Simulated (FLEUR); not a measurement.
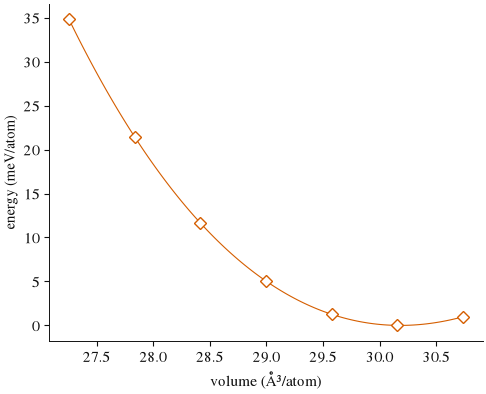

Plotted: energy against volume for Br, space group I4/mmm (No. 139).

Cell as given: a = 4.105 Å, b = 4.105 Å, c = 4.105 Å, α = 139.42°, β = 139.42°, γ = 58.73°; 1 atom.

How it was computed, with FLEUR MaX-R8.1 (later development tree): all-electron LAPW DFT, no spin polarisation; energies at scaled volumes of the given cell, shape and fractions fixed, counted from the fit's minimum, third-order Birch-Murnaghan fit. Level: PBE.

```
         setting                         value
          k mesh                      13×13×13
     occupations                   Fermi–Dirac
  smearing width                       0.05 eV
      potentials                  all electron
program settings  basis FLAPW, kmax 4.1 1/bohr
```

Tabulate the plotted points.

| volume (Å³/atom) | energy (meV/atom) |
| --- | --- |
| 27.26 | 34.80 |
| 27.84 | 21.45 |
| 28.42 | 11.65 |
| 29.00 | 5.04 |
| 29.58 | 1.27 |
| 30.16 | 0.00 |
| 30.74 | 0.98 |

Note: shape and atomic fractions are frozen while scaling, which makes layered, chain and framework solids too stiff.
